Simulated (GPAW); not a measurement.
# The Mg K absorption edge of MgSe in polarised light

MgSe (space group P6₃mc, No. 186), with a = 4.221 Å and c = 6.817 Å. The nearest neighbours of the Mg atom in question are four Se at 2.57 Å. The Mg K edge was computed with LDA in GPAW, from dipole transitions into the empty bands. One of the 12 atoms of the repeated cell carries a full core hole. Each line is drawn as a Gaussian of 0.9 eV full width that widens to 3.5 eV at 25 eV.

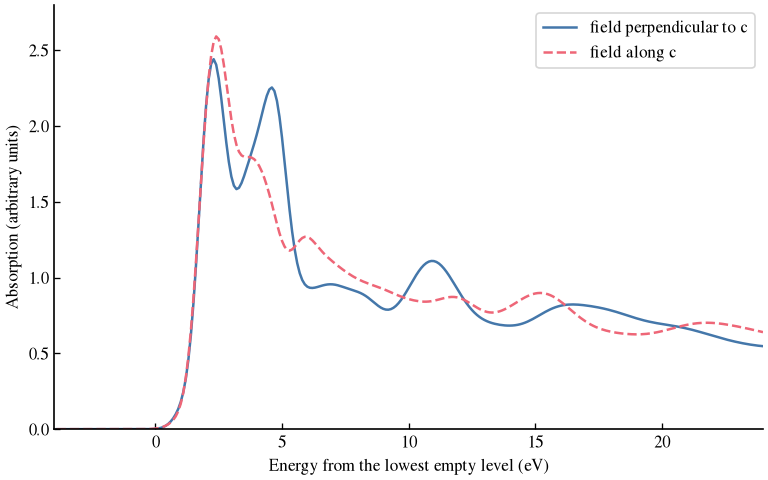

The highest maximum belongs to the field along c, at 2.4 eV; the curve for the field perpendicular to c peaks at 2.3 eV with 94 % of that height. The 1s level is round, so the dependence on direction comes from the empty p states alone. The curves are means over the equivalent atoms of the cell. Only 7.3 Å part a hole from its images, so a larger cell could change the shape somewhat. At the upper end the intensity may be too low, as the partial waves used there are incomplete. MgSe normally takes another structure (Fm3̄m).

Run times and hardware (GPAW, LDA, MgSe, cutoff 430 eV), all on 4 MPI ranks of Arm Neoverse V2, shared host:

| run | atoms | k-mesh | spectrum's k-mesh | empty bands | core hole | wall time |
| --- | --- | --- | --- | --- | --- | --- |
| SCF | 4 | 7×7×4 | – | – | – | 24 s |
| core-level spectrum | 12 | 3×3×3 | 4×4×4 | 190 | FCH | 8 min |
